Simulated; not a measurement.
# Be3N2 (P6_3/mmc): V_N (site 2), q = +2

Aim: the structure, spin and electronic states of V_N (site 2) in Be3N2 (P6_3/mmc) with charge +2. The model is a cell of 120 host atoms with 1 N taken out.

Main program and level: unnamed code; plane-wave PAW DFT, PBEsol; relaxation and single points of a defect supercell at fixed charge in a uniform background.

### Step 1. Set-up

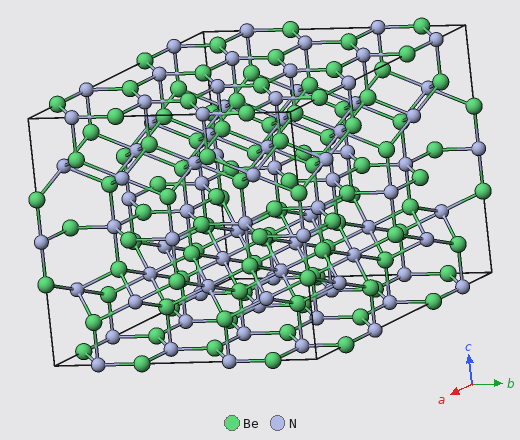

The cell as given, slightly off an axis (beryllium green, nitrogen light blue). Some periodic images of atoms are drawn too.

The cell holds 119 atoms: 72 Be and 47 N. Cell: a = 9.829 Å, b = 9.829 Å, c = 9.710 Å, α = 90.0°, β = 90.0°, γ = 120.0°. It derives from Be3N2 (space group P6_3/mmc). Nearest the centre at fractional (0.500, 0.667, 0.750): Be106 at 1.64 Å, Be48 at 1.64 Å, Be107 at 1.64 Å, Be97 at 1.67 Å, Be94 at 1.67 Å, N118 at 2.84 Å, N30 at 2.84 Å, N119 at 2.84 Å. The cell carries charge +2.

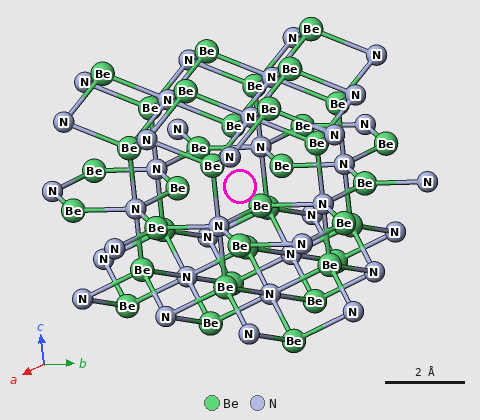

The atoms within 5 Å of the centre. A ring marks the centre wherever it is empty.

Screening for the image-charge correction: ε∞ = (4.54, 4.54, 5.47), ε0 = (11.71, 11.71, 32.82), from a response run on this crystal (DFPT, PBEsol) at that run's own cell.

The cell's shortest repeat is 9.7 Å.

Spin is on, and the cell's moment is fixed at 1 μB.

### Step 2. Relaxation, PBEsol

Random displacements of about 0.05 Å break the site symmetry at the start, so that the relaxation can reach a distorted minimum if there is one. Forces are taken at one point at (¼, ¼, ¼). The cell holds 2 electrons fewer than the neutral one, with a uniform background that keeps it neutral on the whole. The electron count is odd, so at least one spin is unpaired; this run locks the moment at 1 μB.

Input file qp2_M1.relax/input.yaml:

```yaml
crystal:
  lattice:
    - [4.25594168, 2.45716908, 0.0]
    - [-4.25594168, 2.45716908, 0.0]
    - [0.0, 0.0, 9.71005664]
  atoms:
    - { symbol: Be, position: [0.0, 0.66666667, 0.07824696] }
    - { symbol: Be, position: [0.33333333, 0.33333333, 0.07824696] }
    - { symbol: Be, position: [0.66666667, 0.0, 0.07824696] }
    - { symbol: Be, position: [0.0, 0.33333333, 0.57824696] }
    - { symbol: Be, position: [0.33333333, 0.0, 0.57824696] }
    - { symbol: Be, position: [0.66666667, 0.66666667, 0.57824696] }
    - { symbol: Be, position: [0.0, 0.33333333, 0.92175304] }
    - { symbol: Be, position: [0.33333333, 0.0, 0.92175304] }
    - { symbol: Be, position: [0.66666667, 0.66666667, 0.92175304] }
    - { symbol: Be, position: [0.0, 0.66666667, 0.42175304] }
    - { symbol: Be, position: [0.33333333, 0.33333333, 0.42175304] }
    - { symbol: Be, position: [0.66666667, 0.0, 0.42175304] }
    - { symbol: Be, position: [0.0, 0.0, 0.25] }
    - { symbol: Be, position: [0.33333333, 0.66666667, 0.25] }
    - { symbol: Be, position: [0.66666667, 0.33333333, 0.25] }
    - { symbol: Be, position: [0.0, 0.0, 0.75] }
    - { symbol: Be, position: [0.33333333, 0.66666667, 0.75] }
    - { symbol: Be, position: [0.66666667, 0.33333333, 0.75] }
    - { symbol: "N", position: [0.0, 0.0, 0.0] }
    - { symbol: "N", position: [0.33333333, 0.66666667, 0.0] }
    - { symbol: "N", position: [0.66666667, 0.33333333, 0.0] }
    - { symbol: "N", position: [0.0, 0.0, 0.5] }
    - { symbol: "N", position: [0.33333333, 0.66666667, 0.5] }
    - { symbol: "N", position: [0.66666667, 0.33333333, 0.5] }
    - { symbol: "N", position: [0.0, 0.66666667, 0.25] }
    - { symbol: "N", position: [0.33333333, 0.33333333, 0.25] }
    - { symbol: "N", position: [0.66666667, 0.0, 0.25] }
    - { symbol: "N", position: [0.0, 0.33333333, 0.75] }
    - { symbol: "N", position: [0.33333333, 0.0, 0.75] }
    - { symbol: "N", position: [0.66666667, 0.66666667, 0.75] }
  supercell: [2, 2, 1]
  defects: [{ vacancy: 117 }]
total_charge: 2
basis:
  ecutwfc: 420
  xc_grid: 2
hamiltonian:
  xc: pbesol
kpoints:
  mp_grid: { grid: [1, 1, 1], shift: [0.25, 0.25, 0.25] }
magnetization:
  spin_polarized: true
  initial_magnetization: 1
  spin_locking: { lock_magnetization: hard }
scf:
  occupations: { method: fixed }
  max_iter: 100
output:
  forces: true
  charged_corrections:
    epsilon: [4.54, 4.54, 5.47]
    static_epsilon: [11.71, 11.71, 32.82]
relax:
  f_tol: 0.02
  max_steps: 80
  random_displacement: { amplitude: 0.05, seed: 574 }
checkpoint:
  write: "../qp2_M1.relax.run"
  compress: false
  write_wavefunctions: true
  write_every: 100000
```

Launch:

```console
$ dft run input.yaml --threads 4 --pin off --max-ram 7536MiB --backend cpu --events-out ev --progress --plain --runs-dir out
```

Numbers of over 12 decimals in the logs are rounded to 6 here.

The program printed:

```text
[... repeated set-up lines and file paths are left out, and long positions are rounded to six places ...]
Engine: dft, aarch64-unknown-linux-gnu
Pseudopotentials: kind: paw
Pseudopotential: Be, paw, valence charge 2, recommended cutoff 420 eV (normal), Be.paw
Pseudopotential: N, paw, valence charge 5, recommended cutoff 420 eV (normal), N.paw
Functional definition: PBEsol
  exchange = pbesol_x
  correlation = pbesol_c
Crystal: 119 atoms, lattice volume = 812.349 Å³
Basis set: ecut = 420 eV, 15933 PW (Γ), exchange–correlation on 144×144×144 points (8 copies of the dense FFT grid, shifted against one another)
Bands: 308, of which v1, the nominal top of the filled ones, is band 189 counted from 1 (188 counted from 0)
Symmetry: 1 space group operations
k-points: 1
Non-local potential: Be, projectors of the file, l = 0: 2, l = 1: 2, l = 2: 1
Non-local potential: N, projectors of the file, l = 0: 2, l = 1: 2, l = 2: 1
PAW form: soft (Blöchl's): semilocal exchange-correlation on the pseudo side does not see the compensation charge
PAW frozen core: Be, regenerated for the run's functional, and the local potential with it (the file was generated under x = pbe(κ = 0.804, μ = 0.219515), c = pbe(β = 0.066725))
PAW frozen core: N, regenerated for the run's functional, and the local potential with it (the file was generated under x = pbe(κ = 0.804, μ = 0.219515), c = pbe(β = 0.066725))
PAW one-centre angular grid: Be, 110 points (default); XC on 64 Gauss nodes
PAW one-centre angular grid: N, 110 points (default); XC on 64 Gauss nodes
Initial density: superposition of atomic densities (chi_scale 0.1, normalization cell, long waves kept (reshape's long-wave potential 0.25 eV rms))
Starting moments: Σ|m| = 1 μB on 119 of 119 sites
Initial wavefunctions: pseudopotential atomic-orbital guess
Functional: x = pbesol(κ = 0.804, μ = 0.123457), c = pbesol(β = 0.046)
SCF iter   1: F=—  HF=-24482.043090 eV  |F-HF|=—  |Δ(HF+E_count)|=         —  Δρ=6.21e-2 (↑6.16e-2 ↓6.21e-2)  dr2=1.48e2  dr2_m=6.60e-2  M=1.000 μB ∫|m|=1.001 μB  β_m=0.30  ethr=3.10e-3  ⟨swp⟩=6.0  Hψ=2272  notcnv=0  defer=230
preconditioner: auto → Resta (q_TF=auto, 2.401 Å⁻¹)  ε∞=3.4  [insulator: Δε(μ)=1.028 eV  Ē_g=16.287 eV  n_scr=198 (ndim 8)  ℏωp=25.3 eV  f_vac=0.000  ε∞_Penn≈3.4]
spin=Collinear: Resta preconditioning applied to the charge; magnetization (m = ρ↑ − ρ↓) channel mixes plain (no charge-response kernel on spin).
SCF iter   2: F=—  HF=-24447.654285 eV  |F-HF|=—  |Δ(HF+E_count)|=    3.44e1  Δρ=3.12e-2 (↑3.12e-2 ↓3.10e-2)  dr2=3.74e1  dr2_m=1.31e-2  M=1.000 μB ∫|m|=1.002 μB  β_m=0.44  ethr=3.10e-3  ⟨swp⟩=2.5  Hψ=1021  notcnv=0  defer=231
SCF iter   3: F=—  HF=-24438.327009 eV  |F-HF|=—  |Δ(HF+E_count)|=    9.33e0  Δρ=1.37e-2 (↑1.27e-2 ↓1.37e-2)  dr2=4.05e0  dr2_m=5.27e-2  M=1.000 μB ∫|m|=1.060 μB  β_m=0.72  ethr=3.10e-3  ⟨swp⟩=2.5  Hψ=879  notcnv=0  defer=233
SCF iter   4: F=—  HF=-24438.287251 eV  |F-HF|=—  |Δ(HF+E_count)|=   3.98e-2  Δρ=1.10e-2 (↑5.26e-3 ↓1.10e-2)  dr2=4.30e0  dr2_m=1.11e-1  M=1.000 μB ∫|m|=1.135 μB  β_m=0.56  ethr=1.08e-3  ⟨swp⟩=3.0  Hψ=793  notcnv=0  defer=235
SCF iter   5: F=—  HF=-24437.710884 eV  |F-HF|=—  |Δ(HF+E_count)|=   5.76e-1  Δρ=2.68e-3 (↑1.41e-3 ↓2.68e-3)  dr2=1.73e-1  dr2_m=7.72e-3  M=1.000 μB ∫|m|=1.088 μB  β_m=0.59  ethr=1.08e-3  ⟨swp⟩=2.5  Hψ=666  notcnv=0  defer=234
SCF iter   6: F=—  HF=-24437.694106 eV  |F-HF|=—  |Δ(HF+E_count)|=   1.68e-2  Δρ=1.03e-3 (↑7.94e-4 ↓1.03e-3)  dr2=3.17e-2  dr2_m=8.24e-4  M=1.000 μB ∫|m|=1.097 μB  β_m=0.62  ethr=4.59e-5  ⟨swp⟩=2.5  Hψ=620  notcnv=0  defer=235
SCF iter   7: F=—  HF=-24437.693284 eV  |F-HF|=—  |Δ(HF+E_count)|=   8.22e-4  Δρ=3.89e-4 (↑3.21e-4 ↓3.89e-4)  dr2=3.53e-3  dr2_m=9.23e-5  M=1.000 μB ∫|m|=1.105 μB  β_m=0.63  ethr=8.40e-6  ⟨swp⟩=2.5  Hψ=692  notcnv=0  defer=235
SCF iter   8: F=—  HF=-24437.693366 eV  |F-HF|=—  |Δ(HF+E_count)|=   8.22e-5  Δρ=1.86e-4 (↑1.25e-4 ↓1.86e-4)  dr2=7.68e-4  dr2_m=2.57e-5  M=1.000 μB ∫|m|=1.108 μB  β_m=0.62  ethr=9.36e-7  ⟨swp⟩=3.0  Hψ=966  notcnv=0  defer=235
SCF iter   9: F=—  HF=-24437.693360 eV  |F-HF|=—  |Δ(HF+E_count)|=   6.01e-6  Δρ=5.36e-5 (↑4.74e-5 ↓5.36e-5)  dr2=7.27e-5  dr2_m=1.57e-6  M=1.000 μB ∫|m|=1.108 μB  β_m=0.71  ethr=2.04e-7  ⟨swp⟩=2.5  Hψ=628  notcnv=0  defer=235
SCF iter  10: F=—  HF=-24437.693381 eV  |F-HF|=—  |Δ(HF+E_count)|=   2.09e-5  Δρ=2.84e-5 (↑1.64e-5 ↓2.84e-5)  dr2=1.97e-5  dr2_m=5.60e-7  M=1.000 μB ∫|m|=1.109 μB  β_m=0.62  ethr=1.93e-8  ⟨swp⟩=2.0  Hψ=687  notcnv=0  defer=235
SCF iter  11: F=—  HF=-24437.693379 eV  |F-HF|=—  |Δ(HF+E_count)|=   1.87e-6  Δρ=7.97e-6 (↑5.06e-6 ↓7.97e-6)  dr2=1.27e-6  dr2_m=5.87e-8  M=1.000 μB ∫|m|=1.109 μB  β_m=0.65  ethr=2.65e-9  ⟨swp⟩=3.0  Hψ=1292  notcnv=0
SCF iter  12: F=-24437.693379 eV  HF=-24437.693379 eV  |F-HF|=8.55e-8  |Δ(HF+E_count)|=   2.99e-9  Δρ=3.16e-6 (↑1.92e-6 ↓3.16e-6)  dr2=1.74e-7  dr2_m=1.32e-8  M=1.000 μB ∫|m|=1.109 μB  ethr=3.38e-10  ⟨swp⟩=2.0  Hψ=1001  notcnv=0
SCF 1 converged in 12 iterations: F = -24437.693379 eV  dr2 = 1.74e-7
  greatest PAW one-centre occupation: 0.790 electrons in one spin orbital (limit 2), on the N atom at site 24 (counted from 0), in its partial waves of l = 0
relax step   1: F+E_penalty+E_count = -24437.69337892 eV  Δ(F+E_penalty+E_count) = +0.000e0 eV  max|allowed force component| = 1.909e0 eV/Å  Δτ_max = 0.0000 Å  (12 SCF iters, dr2 threshold 1.00e-5 eV, accepted)
[... the SCF cycles and remarks between the steps are left out from here to the last step ...]
relax step   2: F+E_penalty+E_count = -24439.75626383 eV  Δ(F+E_penalty+E_count) = -2.063e0 eV  max|allowed force component| = 1.070e0 eV/Å  Δτ_max = 0.0584 Å  (8 SCF iters, dr2 threshold 1.00e-4 eV, accepted)
relax step   3: F+E_penalty+E_count = -24441.02098880 eV  Δ(F+E_penalty+E_count) = -1.265e0 eV  max|allowed force component| = 1.195e0 eV/Å  Δτ_max = 0.2000 Å  (9 SCF iters, dr2 threshold 7.15e-5 eV, accepted)
relax step   4: F+E_penalty+E_count = -24441.33756455 eV  Δ(F+E_penalty+E_count) = -3.166e-1 eV  max|allowed force component| = 5.446e-1 eV/Å  Δτ_max = 0.1656 Å  (6 SCF iters, dr2 threshold 1.00e-4 eV, accepted)
relax step   5: F+E_penalty+E_count = -24441.63156913 eV  Δ(F+E_penalty+E_count) = -2.940e-1 eV  max|allowed force component| = 1.683e-1 eV/Å  Δτ_max = 0.2000 Å  (6 SCF iters, dr2 threshold 6.16e-5 eV, accepted)
relax step   6: F+E_penalty+E_count = -24441.71160197 eV  Δ(F+E_penalty+E_count) = -8.003e-2 eV  max|allowed force component| = 8.731e-2 eV/Å  Δτ_max = 0.1903 Å  (8 SCF iters, dr2 threshold 2.70e-6 eV, accepted)
relax step   7: F+E_penalty+E_count = -24441.71601286 eV  Δ(F+E_penalty+E_count) = -4.411e-3 eV  max|allowed force component| = 3.419e-2 eV/Å  Δτ_max = 0.0153 Å  (6 SCF iters, dr2 threshold 7.28e-7 eV, accepted)
SCF iter   1: F=—  HF=-24441.716441 eV  |F-HF|=—  |Δ(HF+E_count)|=         —  Δρ=8.31e-5 (↑8.20e-5 ↓8.31e-5)  dr2=2.90e-4  dr2_m=6.78e-7  M=1.000 μB ∫|m|=1.032 μB  β_m=0.30  ethr=9.33e-7  ⟨swp⟩=5.0  Hψ=1144  notcnv=0  defer=235
SCF iter   2: F=—  HF=-24441.716398 eV  |F-HF|=—  |Δ(HF+E_count)|=   4.35e-5  Δρ=5.69e-5 (↑5.61e-5 ↓5.69e-5)  dr2=1.29e-4  dr2_m=3.58e-7  M=1.000 μB ∫|m|=1.031 μB  β_m=0.59  ethr=7.68e-8  ⟨swp⟩=1.0  Hψ=632  notcnv=0  defer=231
SCF iter   3: F=—  HF=-24441.716347 eV  |F-HF|=—  |Δ(HF+E_count)|=   5.09e-5  Δρ=1.27e-5 (↑1.22e-5 ↓1.27e-5)  dr2=4.95e-6  dr2_m=2.31e-8  M=1.000 μB ∫|m|=1.031 μB  β_m=0.59  ethr=3.43e-8  ⟨swp⟩=2.0  Hψ=667  notcnv=0  defer=230
SCF iter   4: F=—  HF=-24441.716279 eV  |F-HF|=—  |Δ(HF+E_count)|=   6.85e-5  Δρ=3.63e-6 (↑3.63e-6 ↓3.59e-6)  dr2=3.73e-7  dr2_m=4.15e-9  M=1.000 μB ∫|m|=1.031 μB  β_m=0.74  ethr=1.31e-9  ⟨swp⟩=2.0  Hψ=701  notcnv=0  defer=230
SCF iter   5: F=-24441.716278 eV  HF=-24441.716278 eV  |F-HF|=1.07e-8  |Δ(HF+E_count)|=   6.58e-8  Δρ=9.07e-7 (↑9.07e-7 ↓8.71e-7)  dr2=2.05e-8  dr2_m=2.09e-10  M=1.000 μB ∫|m|=1.031 μB  ethr=2.65e-11  ⟨swp⟩=3.0  Hψ=1378  notcnv=0
SCF 8 converged in 5 iterations: F = -24441.716278 eV  dr2 = 2.05e-8
relax step   8: F+E_penalty+E_count = -24441.71627846 eV  Δ(F+E_penalty+E_count) = -2.656e-4 eV  max|allowed force component| = 6.561e-3 eV/Å  Δτ_max = 0.0045 Å  (5 SCF iters, accepted)
NSCF: frozen V_eff on 1 k-points
the band table was solved once a step of the walk had ended and its energy, with any forces and stress, was formed, with the checks that follow a solve (3243 applications of the Hamiltonian). They found nothing against the state; [...]
SCF converged after 5 iterations
Magnetization: 1.0000 μB (189.0000 up, 188.0000 down)
Absolute magnetization: 1.0322 μB (∫|ρ↑−ρ↓|, with the PAW one-centre terms)
Spin contamination: 0.0024 ħ² per cell (⟨S²⟩ above its minimum at these occupations)
Per-site moments (μB) at R_I (Å): [(7.481531209236231e-5, 0.682681), (3.670637919001729e-5, 0.686109), (-1.5704860469322273e-6, 0.682726), [... 116 left out ...]
Free energy (F): -24441.716278 eV
Harris-Foulkes:  -24441.716278 eV  (|F-HF|=1.07e-8)
Internal energy: -24441.716278 eV  (E = F + TS)
E sigma→0 (E₀):  -24441.716278 eV
Fermi energy:    8.263507 (↑ 8.263507, ↓ 7.570917) eV
--- Per-component energies (eV) ---
  E_band       = 621.605875
  E_kinetic    = 7800.015201
  E_local      = -9865.873779  (includes V_loc(G=0)·N_el)
  E_nonlocal   = 2469.780475
  E_hartree    = 3183.157614
  E_xc         = -4254.058916
  E_vxc        = -5128.971358  (∫ρ·V_xc dr)
  E_paw        = -9895.869528  (= ΣΔE_a)
  E_vpaw       = -1019.665766  (= ΣTr[D̂ρ^β])
  E_aug_tail   = 0.004507  (compensation charges beyond the density's cutoff)
  E_ewald      = -13880.878752
  E_core_change = 2.006900  (= ΣΔE_core)
  E_smearing   = -0.000000  (= −TS)
  E_closure    = 0.000000  (closes the sum)
  E_deformation_potential = 37.102735  (in the stress; not in F)
  Σ components = -24441.716278   (vs F -24441.716278, Δ=0.00e0)
--- Forces (eV/Å), atoms counted from 1 ---
  atom   1  Be    -0.00004685    -0.00090642    -0.00192456
  atom   2  Be     0.00026543    -0.00020656    -0.00188076
  [... 27 atoms left out ...]
  atom  30  N      0.00201733    -0.00142542    -0.00121000
  [... 17 atoms left out ...]
  atom  48  Be     0.00303712     0.00151606     0.00058873
  [... 10 atoms left out ...]
  atom  59  N     -0.00208700    -0.00245752    -0.00074892
  atom  60  N     -0.00148403    -0.00062259    -0.00087048
  [... 33 atoms left out ...]
  atom  94  Be     0.00411392    -0.00230673     0.00214287
  [... 2 atoms left out ...]
  atom  97  Be    -0.00302472     0.00237514    -0.00656095
  [... 8 atoms left out ...]
  atom 106  Be    -0.00436528     0.00188817    -0.00047312
  atom 107  Be     0.00015610    -0.00353790     0.00171970
  [... 10 atoms left out ...]
  atom 118  N      0.00112708    -0.00082403    -0.00118170
  atom 119  N      0.00123316     0.00283058    -0.00102711
  max |Σ_I F_I| component: 2.42e-5 eV/Å
--- Charged-cell corrections in eV (Makov–Payne, q = +2.000 e, ε = [11.710, 11.710, 32.820]) ---
  F (periodic)     = -24441.716278  (uncorrected; the corrections below are reported, never added to it)
  E_corr1          = +0.497151  (monopole, q²α_M/2ε̄L, of the cell on which ε is isotropic)
  F Makov-Payne    = -24441.219127  (F + E_corr1; no measured alignment; for a localised charge, not one spread in a band: unchecked)
  no potential alignment in this run, which stands beside a crystal: run the host's input off dft write-host-input, and read the two finished runs by dft place-levels (neither reads a slab, a wire or a sheet, whose cell leaves a vacuum)
--- Band table (eV) ---
  k-point 0 ↑: bands = ["-8.2945", "-8.0284", "-8.0041", "-7.9728", [... 300 left out ...] "19.3528", "19.3570", "19.4004", "19.4277"]
  k-point 0 ↓: bands = ["-8.2834", "-8.0151", "-7.9940", "-7.9658", [... 300 left out ...] "19.3664", "19.3736", "19.4307", "19.4421"]
--- Relaxed structure (8 steps of the walk, 8 accepted, 0 SCFs on fresh bases) ---
  F+E_penalty+E_count = -24441.71627846 eV   max|allowed force component| = 6.561e-3 eV/Å
  atoms:
    - { symbol: Be, position: [-0.002252, 0.329318, 0.080215] }
    - { symbol: Be, position: [0.169428, 0.168013, 0.078252] }
    [... 27 atoms left out ...]
    - { symbol: N, position: [0.333855, 0.335740, 0.748979] }
    [... 17 atoms left out ...]
    - { symbol: Be, position: [0.319626, 0.667196, 0.788334] }
    [... 10 atoms left out ...]
    - { symbol: N, position: [0.169094, 0.500525, 0.750461] }
    - { symbol: N, position: [0.335626, 0.833779, 0.751071] }
    [... 33 atoms left out ...]
    - { symbol: Be, position: [0.500283, 0.674927, 0.553791] }
    [... 2 atoms left out ...]
    - { symbol: Be, position: [0.500367, 0.658348, 0.942195] }
    [... 8 atoms left out ...]
    - { symbol: Be, position: [0.500439, 0.486657, 0.711300] }
    - { symbol: Be, position: [0.680885, 0.847673, 0.788079] }
    [... 10 atoms left out ...]
    - { symbol: N, position: [0.666866, 0.502129, 0.748942] }
    - { symbol: N, position: [0.831563, 0.831742, 0.750416] }
```

Elapsed: 3.9 min, on 4 threads of Arm Neoverse V2, shared host; peak memory 2.9 GiB.

Relaxation path:

| step | energy less that of the first step (eV) | largest force component (eV/Å) |
| --- | --- | --- |
| 1 | 0.0000 | 1.9091 |
| 2 | -2.0629 | 1.0696 |
| 3 | -3.3276 | 1.1948 |
| 4 | -3.6442 | 0.5446 |
| 5 | -3.9382 | 0.1683 |
| 6 | -4.0182 | 0.0873 |
| 7 | -4.0226 | 0.0342 |
| 8 | -4.0229 | 0.0066 |

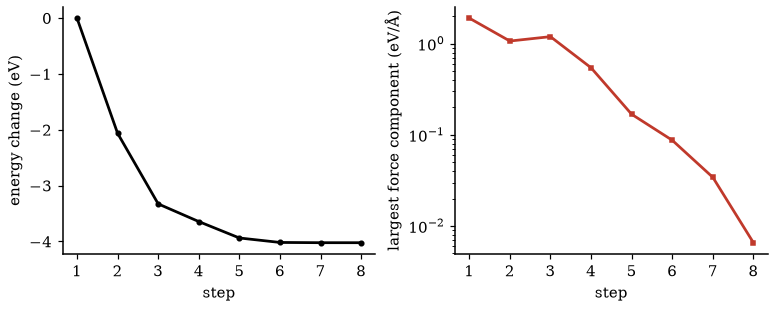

Energy and largest force along the relaxation.

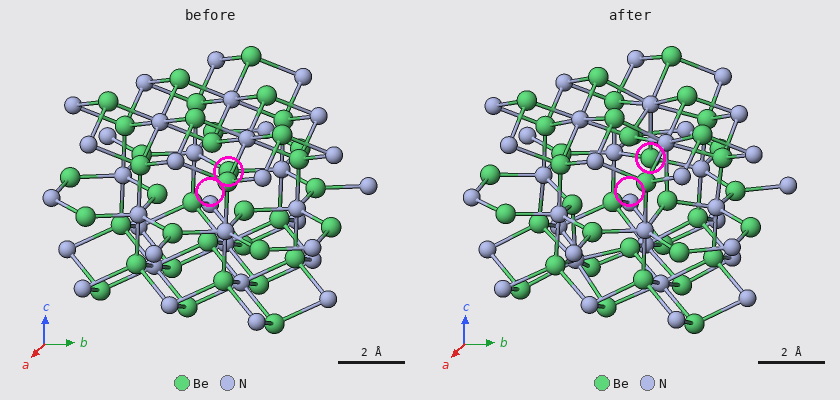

Before and after: the atoms that start within 5 Å of the centre. Be48, which moves most, is ringed if it is among them. A ring with no atom in it marks the empty centre.

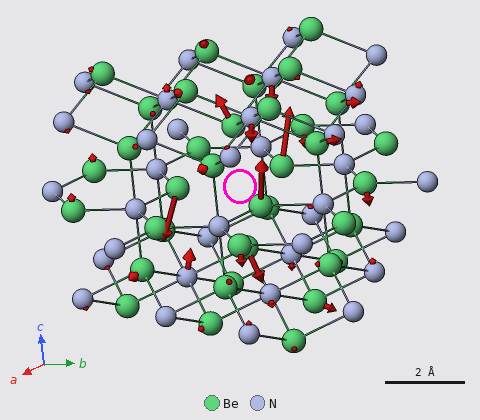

Displacements in the relaxation from the typed sites near the centre, exaggerated, the mean shift taken out; the longest in the cell stands for 0.40 Å. A ring marks the centre wherever it is empty.

The atoms that moved most (Å, from the sites as typed, ahead of the random displacement, the mean shift of all atoms taken out):

| atom | dx | dy | dz | length |
| --- | --- | --- | --- | --- |
| Be48 | -0.122 | -0.068 | 0.374 | 0.399 |
| Be106 | 0.117 | -0.067 | -0.374 | 0.397 |
| Be107 | -0.002 | 0.137 | 0.372 | 0.396 |
| Be94 | -0.068 | 0.039 | -0.236 | 0.248 |
| Be97 | 0.073 | -0.042 | 0.200 | 0.217 |
| N112 | -0.035 | 0.020 | 0.176 | 0.181 |
| N51 | 0.026 | 0.008 | -0.169 | 0.171 |
| N110 | 0.006 | -0.027 | -0.166 | 0.168 |

The largest force component ends at 0.0066 eV/Å, within the tolerance of 0.02 eV/Å. The energy fell by 4.02 eV, counted from the randomly displaced start.

Neighbours of the ideal centre at the end:

| atom | distance (Å) |
| --- | --- |
| Be106 | 1.811 |
| Be48 | 1.814 |
| Be107 | 1.816 |
| Be97 | 1.868 |
| Be94 | 1.907 |
| N112 | 2.761 |
| N51 | 2.772 |
| N110 | 2.777 |
| N59 | 2.817 |
| N30 | 2.817 |
| N118 | 2.821 |
| N60 | 2.822 |
| N119 | 2.822 |
| N89 | 2.823 |

(Part 1 of 2 ends here.)

[Logs are printed without paths, hosts, clocks, repeated set-up lines and the standing remarks that a program may print on its own settings, such as how far it seeks lower states.]

[Hosts, paths, dates, database ids (printed as entryN), source tags and the programs' standing remarks are cut or masked in the printed files.]

[A defect's name tells the site on which it was built; relaxed atoms can leave that site.]

[For some hosts the program warned that the k-mesh of the response run may be too coarse for force constants and the static dielectric constant; such warnings are not shown here.]
